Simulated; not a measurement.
Run report: FeCo₃, single-point calculation

FeCo₃ (Pm-3m, 4 atoms in the cell), computed with DFT PBE, scalar-relativistic, plane waves, PAW, spin-polarised.

The structure derives from a Materials Project entry. It belongs to a series of runs on one base structure; here: volume fm: 0.8 V/V0. Figures and captions count atoms from 1; the log counts them from 0 in places.

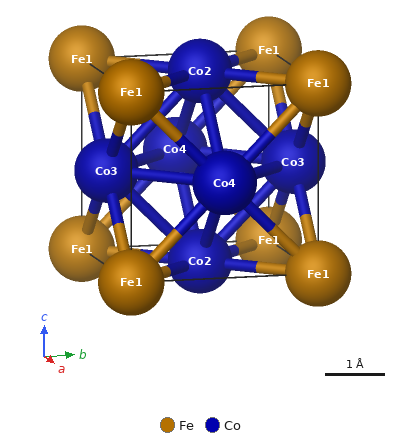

The input geometry (ball-and-stick view of the cell of the calculation, seen slightly off an axis; atoms are numbered from 1 in the order of the input). Near neighbours in the crystal (not all of them lie inside the picture): Fe has 12 Co at 2.32 Å; Co has 8 Co at 2.32 Å and 4 Fe at 2.32 Å.

**Results in brief**

| quantity | value |
| --- | --- |
| outcome | converged |
| space group (tolerance 0.01 Å) | Pm-3m (221) |
| electrons treated | 67 |
| free energy | −19857.3354 eV |
| Fermi energy | 24.165 eV |
| gap on the k-point mesh | none (metallic) |
| net moment of the cell | 2.43 μB |
| integrated absolute moment | 2.60 μB |
| pressure | 61.43 GPa |
| largest force (length of the vector) | under 0.001 eV/Å |
| hardware | 1 thread of Intel Xeon (Granite Rapids), 32 GiB of memory available, shared host |
| wall time | 18 s |
| peak memory | 0.5 GiB |

**Notes**

The cell is under a pressure of 61 GPa at this level, so it is not at its equilibrium volume.

**Input**
```yaml
crystal:
  lattice:
    - [3.28225556, 0.0, 0.0]
    - [0.0, 3.28225556, 0.0]
    - [0.0, 0.0, 3.28225556]
  atoms:
    - { symbol: Fe, position: [0.0, 0.0, 0.0], spin: 4.0 }
    - { symbol: Co, position: [0.5, 0.5, 0.0], spin: 3.0 }
    - { symbol: Co, position: [0.5, 0.0, 0.5], spin: 3.0 }
    - { symbol: Co, position: [0.0, 0.5, 0.5], spin: 3.0 }
basis:
  ecutwfc: 420
kpoints:
  mp_grid: { grid: [12, 12, 12] }
hamiltonian:
  xc: pbe
scf:
  occupations: { method: gaussian, width: 0.1 }
  lower_state_search: "off"
output:
  forces: true
  stress: true
  eigenvalues: true
  populations: true
  write_density: true
  write_potential: true
  elf: true
  volumetric_format: npy
magnetization:
  spin_polarized: true
```

Launched with:
```bash
dft run input.yaml --threads 1 --pin off --max-ram 2560MiB --backend cpu --events-out ev --progress --plain --runs-dir out
```

**Log**
```
Engine: dft, x86_64-unknown-linux-gnu
Pseudopotentials: kind: paw
Pseudopotential: Fe, paw, valence charge 16, recommended cutoff 420 eV (normal), Fe.paw
Pseudopotential: Co, paw, valence charge 17, recommended cutoff 420 eV (normal), Co.paw
Functional definition: PBE
  parameter kappa = 0.804
  parameter beta = 0.06672455060314922
  exchange = pbe_x(kappa = kappa, mu = beta*pi^2/3)
  correlation = pbe_c(beta = beta)
Crystal: 4 atoms, lattice volume = 35.360 Å³
Basis set: ecut = 420 eV, 739 PW (Γ), exchange–correlation on 48×48×48 points (8 copies of the dense FFT grid, shifted against one another)
Bands: 48, of which v1, the nominal top of the filled ones, is band 34 counted from 1 (33 counted from 0)
Symmetry: 48 space group operations
Space group: Pm-3m (ITA 221), of the structure as read, at distance tolerance 3.3e-5 Å
Magnetic group: BNS 221.92 (UNI 1594), of the structure as read, at distance tolerance 3.3e-5 Å
k-points: 84 of 1728
Non-local potential: Fe, projectors of the file, l = 0: 3, l = 1: 2, l = 2: 3, l = 3: 1
Non-local potential: Co, projectors of the file, l = 0: 3, l = 1: 2, l = 2: 3, l = 3: 1
PAW form: soft (Blöchl's): semilocal exchange-correlation on the pseudo side does not see the compensation charge
PAW one-centre angular grid: Fe, 590 points (default); XC on 64 Gauss nodes
PAW one-centre angular grid: Co, 590 points (default); XC on 64 Gauss nodes
Initial density: superposition of atomic densities (chi_scale 0.1, normalization cell)
Starting moments: Σ|m| = 13 μB on 4 of 4 sites
Initial wavefunctions: pseudopotential atomic-orbital guess
Functional: x = pbe(κ = 0.804, μ = 0.2195149727645171), c = pbe(β = 0.06672455060314922)
iter 1 solved again at ethr=1.86e-3 eV; its pass at ethr=3.10e-3 eV (dr2=1.24e0 eV) is discarded
SCF iter   1: F=—  HF=-19855.816301 eV  |F-HF|=—  |Δ(HF+E_count)|=         —  Δρ=1.75e-1 (↑1.75e-1 ↓1.13e-1)  dr2=1.25e0  dr2_m=6.52e0  M=7.765 μB ∫|m|=7.991 μB  β_m=0.30  ethr=1.86e-3  ⟨swp⟩=1.2  Hψ=37397  notcnv=0
Mixer restart at iter 1: flushing history
preconditioner: auto → Kerker (q_TF=auto, 3.035 Å⁻¹)  [metal: Δε(μ)=0.005 eV  Ē_g=12.828 eV  σ=0.100 eV  W_gap=0.03  n_scr=18 (ndim 8)  ℏωp=36.9 eV  f_vac=0.000  D(μ)=2.36/eV (n_scr^D=26)]
spin=Collinear: Kerker preconditioning applied to the charge; magnetization (m = ρ↑ − ρ↓) channel mixes plain (no charge-response kernel on spin).
spin-set hold released at iteration 1 (the charge has settled, or the pull on large starting moments outlasts its swing): the magnetisation degrees of freedom join the quasi-Newton model from the next iteration; the mixer history was flushed
SCF iter   2: F=—  HF=-19856.242516 eV  |F-HF|=—  |Δ(HF+E_count)|=   4.26e-1  Δρ=1.22e-1 (↑1.22e-1 ↓9.88e-2)  dr2=3.13e-1  dr2_m=3.87e0  M=7.467 μB ∫|m|=7.746 μB  β_m=0.65  ethr=1.86e-3  ⟨swp⟩=2.0  Hψ=10435  notcnv=0
SCF iter   3: F=—  HF=-19857.410686 eV  |F-HF|=—  |Δ(HF+E_count)|=    1.17e0  Δρ=6.72e-2 (↑6.23e-2 ↓6.72e-2)  dr2=3.21e0  dr2_m=3.57e-1  M=6.365 μB ∫|m|=6.746 μB  β_m=0.54  ethr=4.67e-4  ⟨swp⟩=3.5  Hψ=17089  notcnv=0  defer=676
SCF iter   4: F=—  HF=-19857.377025 eV  |F-HF|=—  |Δ(HF+E_count)|=   3.37e-2  Δρ=8.95e-2 (↑6.65e-2 ↓8.95e-2)  dr2=4.43e0  dr2_m=9.16e-1  M=5.388 μB ∫|m|=5.840 μB  β_m=0.43  ethr=4.67e-4  ⟨swp⟩=3.0  Hψ=16133  notcnv=0  defer=995
SCF iter   5: F=—  HF=-19857.226098 eV  |F-HF|=—  |Δ(HF+E_count)|=   1.51e-1  Δρ=4.48e-2 (↑2.92e-2 ↓4.48e-2)  dr2=6.99e-1  dr2_m=2.84e-1  M=5.277 μB ∫|m|=5.715 μB  β_m=0.55  ethr=4.67e-4  ⟨swp⟩=2.2  Hψ=11040  notcnv=0  defer=1012
SCF iter   6: F=—  HF=-19857.277405 eV  |F-HF|=—  |Δ(HF+E_count)|=   5.13e-2  Δρ=2.33e-2 (↑2.33e-2 ↓1.64e-2)  dr2=2.49e-1  dr2_m=5.90e-2  M=4.419 μB ∫|m|=4.782 μB  β_m=0.86  ethr=4.67e-4  ⟨swp⟩=2.4  Hψ=10831  notcnv=0  defer=1012
SCF iter   7: F=—  HF=-19857.310923 eV  |F-HF|=—  |Δ(HF+E_count)|=   3.35e-2  Δρ=1.63e-2 (↑1.63e-2 ↓9.68e-3)  dr2=1.22e-1  dr2_m=2.45e-2  M=3.670 μB ∫|m|=3.946 μB  β_m=0.93  ethr=3.72e-4  ⟨swp⟩=1.9  Hψ=9959  notcnv=0  defer=1008
SCF iter   8: F=—  HF=-19857.328561 eV  |F-HF|=—  |Δ(HF+E_count)|=   1.76e-2  Δρ=1.12e-2 (↑4.93e-3 ↓1.12e-2)  dr2=3.03e-2  dr2_m=1.56e-2  M=2.978 μB ∫|m|=3.191 μB  β_m=0.96  ethr=1.82e-4  ⟨swp⟩=2.1  Hψ=9736  notcnv=0  defer=1008
SCF iter   9: F=—  HF=-19857.335841 eV  |F-HF|=—  |Δ(HF+E_count)|=   7.28e-3  Δρ=1.34e-2 (↑3.43e-3 ↓1.34e-2)  dr2=8.19e-2  dr2_m=8.47e-3  M=2.867 μB ∫|m|=3.064 μB  β_m=0.98  ethr=4.52e-5  ⟨swp⟩=1.5  Hψ=8657  notcnv=0  defer=1008
SCF iter  10: F=—  HF=-19857.334906 eV  |F-HF|=—  |Δ(HF+E_count)|=   9.35e-4  Δρ=6.27e-3 (↑5.70e-3 ↓6.27e-3)  dr2=3.33e-2  dr2_m=3.90e-3  M=2.707 μB ∫|m|=2.892 μB  β_m=0.99  ethr=4.52e-5  ⟨swp⟩=1.9  Hψ=9279  notcnv=0  defer=1014
SCF iter  11: F=—  HF=-19857.336128 eV  |F-HF|=—  |Δ(HF+E_count)|=   1.22e-3  Δρ=6.17e-3 (↑3.45e-3 ↓6.17e-3)  dr2=2.80e-2  dr2_m=1.53e-3  M=2.482 μB ∫|m|=2.656 μB  β_m=1.00  ethr=4.52e-5  ⟨swp⟩=1.0  Hψ=7340  notcnv=0  defer=1014
SCF iter  12: F=—  HF=-19857.335412 eV  |F-HF|=—  |Δ(HF+E_count)|=   7.16e-4  Δρ=1.29e-3 (↑7.66e-4 ↓1.29e-3)  dr2=1.30e-3  dr2_m=7.36e-5  M=2.445 μB ∫|m|=2.612 μB  β_m=1.00  ethr=4.18e-5  ⟨swp⟩=1.0  Hψ=7165  notcnv=0  defer=1014
SCF iter  13: F=—  HF=-19857.335415 eV  |F-HF|=—  |Δ(HF+E_count)|=   3.21e-6  Δρ=1.21e-4 (↑9.38e-5 ↓1.21e-4)  dr2=8.58e-6  dr2_m=1.14e-6  M=2.435 μB ∫|m|=2.600 μB  β_m=1.00  ethr=1.94e-6  ⟨swp⟩=1.1  Hψ=7447  notcnv=0  defer=1014
SCF iter  14: F=—  HF=-19857.335427 eV  |F-HF|=—  |Δ(HF+E_count)|=   1.19e-5  Δρ=3.79e-4 (↑1.87e-4 ↓3.79e-4)  dr2=1.07e-4  dr2_m=4.29e-6  M=2.432 μB ∫|m|=2.597 μB  β_m=1.00  ethr=1.28e-8  ⟨swp⟩=2.0  Hψ=12257  notcnv=0  defer=1014
SCF iter  15: F=—  HF=-19857.335424 eV  |F-HF|=—  |Δ(HF+E_count)|=   2.96e-6  Δρ=1.92e-4 (↑1.22e-4 ↓1.92e-4)  dr2=2.95e-5  dr2_m=1.42e-6  M=2.432 μB ∫|m|=2.597 μB  β_m=1.00  ethr=1.28e-8  ⟨swp⟩=2.1  Hψ=9643  notcnv=0  defer=1014
SCF iter  16: F=—  HF=-19857.335424 eV  |F-HF|=—  |Δ(HF+E_count)|=   8.59e-7  Δρ=2.73e-5 (↑2.10e-5 ↓2.73e-5)  dr2=4.75e-7  dr2_m=3.97e-8  M=2.430 μB ∫|m|=2.595 μB  β_m=0.90  ethr=1.28e-8  ⟨swp⟩=1.5  Hψ=7740  notcnv=0  defer=1014
SCF iter  17: F=—  HF=-19857.335424 eV  |F-HF|=—  |Δ(HF+E_count)|=   5.40e-8  Δρ=1.27e-5 (↑9.88e-6 ↓1.27e-5)  dr2=1.41e-7  dr2_m=4.74e-9  M=2.430 μB ∫|m|=2.595 μB  β_m=0.91  ethr=7.09e-10  ⟨swp⟩=2.1  Hψ=9779  notcnv=0  defer=1014
SCF iter  18: F=-19857.335424 eV  HF=-19857.335424 eV  |F-HF|=1.32e-8  |Δ(HF+E_count)|=   1.16e-9  Δρ=5.46e-6 (↑5.46e-6 ↓3.74e-6)  dr2=1.41e-8  dr2_m=6.33e-10  M=2.430 μB ∫|m|=2.595 μB  ethr=1.49e-10  ⟨swp⟩=11.7  Hψ=49433  notcnv=0
SCF 1 converged in 18 iterations: F = -19857.335424 eV  dr2 = 1.41e-8
  greatest PAW one-centre occupation: 1.000 electrons in one spin orbital (limit 2), on the Fe atom at site 0 (counted from 0), in its partial waves of l = 1
```

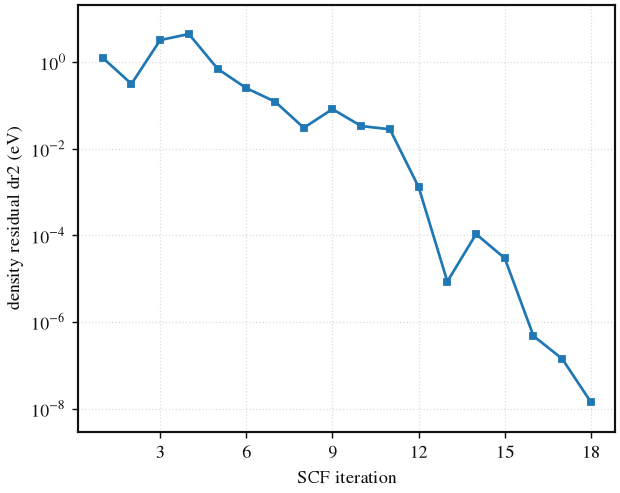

Convergence of the self-consistent field: density residual dr2 against the SCF iteration. The residual falls unevenly and jumps up by a factor of two or more 3 times on the way down.

```
SCF converged after 18 iterations
Magnetization: 2.4302 μB (34.7151 up, 32.2849 down)
Absolute magnetization: 2.5965 μB (∫|ρ↑−ρ↓|, with the PAW one-centre terms)
Spin contamination: 0.0656 ħ² per cell (⟨S²⟩ above its minimum at these occupations)
Per-site moments (μB) at R_I (Å): [(1.351701369686441, 0.9573733801760902), (0.374369923151091, 0.9573733801760902), (0.3743699231510913, 0.9573733801760902), (0.3743699231510913, 0.9573733801760902)]
Free energy (F): -19857.335424 eV
Harris-Foulkes:  -19857.335424 eV  (|F-HF|=1.32e-8)
Internal energy: -19857.302050 eV  (E = F + TS)
E sigma→0 (E₀):  -19857.318737 eV
Entropy (-TS):   -0.033374 eV (-8.343 meV/atom)
Fermi energy:    24.164981 eV
--- Per-component energies (eV) ---
  E_band       = -610.955330
  E_kinetic    = 1745.456108
  E_local      = -9356.620204  (includes V_loc(G=0)·N_el)
  E_nonlocal   = 1574.086228
  E_hartree    = 3987.938167
  E_xc         = -606.216622
  E_vxc        = -782.809079  (∫ρ·V_xc dr)
  E_paw        = -5911.580774  (= ΣΔE_a)
  E_vpaw       = -1766.960549  (= ΣTr[D̂ρ^β])
  E_aug_tail   = 0.000856  (compensation charges beyond the density's cutoff)
  E_ewald      = -11290.365809
  E_smearing   = -0.033374  (= −TS)
  E_closure    = 0.000000  (closes the sum)
  Σ components = -19857.335424   (vs F -19857.335424, Δ=0.00e0)
--- Forces (eV/Å), atoms counted from 1 ---
  atom   1  Fe    -0.00000000     0.00000000     0.00000000
  atom   2  Co     0.00000000    -0.00000000    -0.00000000
  atom   3  Co     0.00000000    -0.00000000     0.00000000
  atom   4  Co     0.00000000    -0.00000000    -0.00000000
  max |Σ_I F_I| component: 1.78e-28 eV/Å
--- Stress (GPa, compression-positive) ---
       61.434094       0.000000       0.000000
       -0.000000      61.434094       0.000000
        0.000000       0.000000      61.434094
  P = ⅓ Tr σ = 61.4341 GPa (614.341 kbar)
--- Band table (eV; the first three rows and the last of 168) ---
  k-point 0 ↑: bands = ["-71.4931", "-71.3573", "-71.3573", "-64.0288", "-34.9485", "-34.9485", "-34.9485", "-34.6860", "-34.6860", "-34.6860", "-34.4830", "-34.4830", "-34.4830", "-30.0881", "-30.0881", "-30.0881", "13.8897", "17.6699", "17.6699", "18.0355", "18.6535", "18.6535", "18.6535", "21.5104", "21.5104", "21.5104", "23.1474", "23.1474", "24.2328", "24.3612", "24.3612", "24.6724", "24.6724", "24.6724", "24.8410", "24.8410", "24.8410", "27.1993", "27.1993", "27.1993", "36.3822", "36.3822", "36.6154", "40.9953", "40.9953", "40.9953", "41.5250", "41.5250"]
  k-point 1 ↑: bands = ["-71.4910", "-71.3592", "-71.3572", "-64.0288", "-34.9437", "-34.9437", "-34.9411", "-34.6873", "-34.6873", "-34.6865", "-34.4907", "-34.4861", "-34.4861", "-30.0901", "-30.0886", "-30.0886", "13.9996", "17.7172", "17.7356", "18.0902", "18.6960", "18.7046", "18.7046", "21.4540", "21.5510", "21.5510", "23.0947", "23.1659", "24.1785", "24.2927", "24.3220", "24.3220", "24.3276", "24.6726", "24.6927", "24.6927", "24.8411", "26.7438", "27.6924", "27.6924", "36.3795", "36.5058", "37.0543", "40.7094", "40.7094", "40.7646", "41.2921", "41.5259"]
  k-point 2 ↑: bands = ["-71.4848", "-71.3650", "-71.3571", "-64.0289", "-34.9298", "-34.9298", "-34.9196", "-34.6916", "-34.6916", "-34.6878", "-34.5132", "-34.4945", "-34.4945", "-30.0956", "-30.0902", "-30.0902", "14.3242", "17.8351", "17.9239", "18.2539", "18.8213", "18.8577", "18.8577", "21.2908", "21.6719", "21.6719", "22.9431", "23.2200", "23.5228", "23.5228", "24.0010", "24.0948", "24.2517", "24.4572", "24.4572", "24.6730", "24.8415", "25.6552", "28.7220", "28.7220", "36.3720", "36.4963", "38.4763", "39.6767", "39.6767", "40.1958", "40.7211", "41.9901"]
  k-point 83 ↓: bands = ["-70.9247", "-70.9247", "-70.9247", "-62.4354", "-34.6338", "-34.4654", "-34.4654", "-34.4654", "-34.0504", "-34.0504", "-34.0504", "-34.0405", "-34.0405", "-28.5427", "-28.5427", "-28.5427", "18.3205", "18.3205", "18.3205", "18.4109", "21.8419", "21.8419", "21.8419", "21.9327", "21.9327", "21.9327", "22.1665", "22.1665", "23.7214", "23.8716", "23.8716", "23.8716", "24.8732", "24.8732", "24.8732", "25.2592", "25.2592", "25.2592", "25.4069", "25.4069", "33.1330", "33.1330", "33.1330", "33.4935", "46.7660", "46.7660", "46.7660", "46.8710"]
--- Löwdin populations: 4 sites ---
  site symbol       q [e]    m [muB]
     0     Fe     15.8711     1.3700
     1     Co     16.7783     0.3751
     2     Co     16.7783     0.3751
     3     Co     16.7783     0.3751
  spilling = 0.011852 (of n_electrons = 67.000000)
```

**File populations.tsv**
```
# site	symbol	l	j	q_up	q_dn
# orbitals = lowdin
# n_electrons = 67.000000
# spilling = 0.011852
0	Fe	0_3S	-	0.988574	0.989030
0	Fe	0_4S	-	0.449094	0.455835
0	Fe	1_3P	-	2.997546	2.997258
0	Fe	2_3D	-	4.185349	2.808401
1	Co	0_3S	-	0.989368	0.989332
1	Co	0_4S	-	0.442135	0.453858
1	Co	1_3P	-	2.998074	2.997925
1	Co	2_3D	-	4.147128	3.760465
2	Co	0_3S	-	0.989368	0.989332
2	Co	0_4S	-	0.442135	0.453858
2	Co	1_3P	-	2.998074	2.997925
2	Co	2_3D	-	4.147128	3.760465
3	Co	0_3S	-	0.989368	0.989332
3	Co	0_4S	-	0.442135	0.453858
3	Co	1_3P	-	2.998074	2.997925
3	Co	2_3D	-	4.147128	3.760465
```

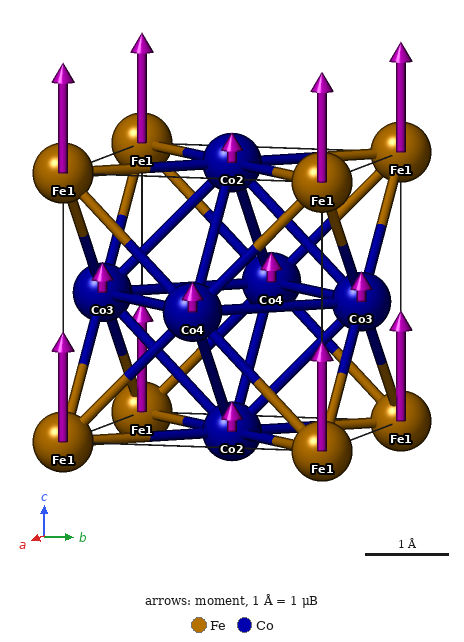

Magnetic moments of the sites as pink arrows (ball-and-stick view of the cell of the calculation, seen slightly off an axis; atoms are numbered from 1 in the order of the input); small moments hardly show. The run is collinear, so the axis drawn is arbitrary. Site moments: Fe1 (1.35 μB); all 3 Co atoms (0.37 μB). They are counted near the atoms and needn't add up to the moment of the cell.

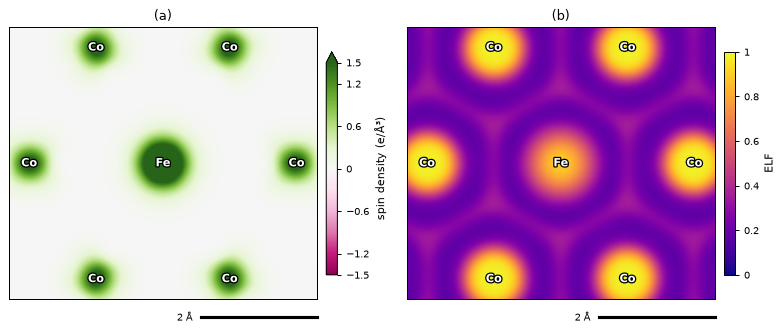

(a) magnetisation density (up minus down); (b) electron localisation function on the (111) plane of the conventional cell. The section cuts through Fe and Co sites. Fe–Co (2.32 Å): the ELF is about 0.25 at the midpoint; no shared electron pair. Co–Co (2.32 Å): the ELF is about 0.25 at the midpoint (no shared electron pair). The strong features right at Fe and Co lie inside the PAW spheres (semicore, d or f shells) and say nothing about bonding. The cell of the calculation (4 atoms) carries 2.4 μB net. The fields are those of the smooth PAW valence density.

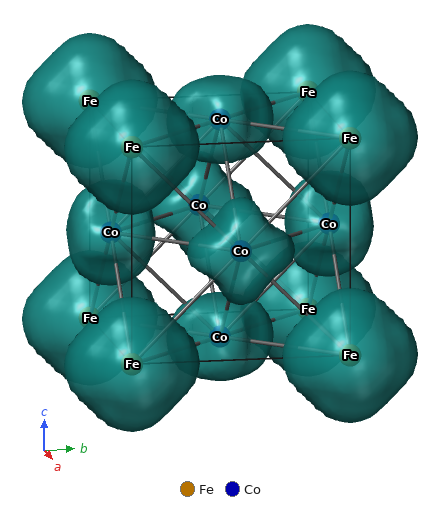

Isosurface of the magnetisation density (up minus down) at +0.05 e/Å³ (teal), seen slightly off an axis. Sticks mark near contacts. The outline is the cell set on symmetry axes. The cell of the calculation (4 atoms) carries 2.4 μB net.
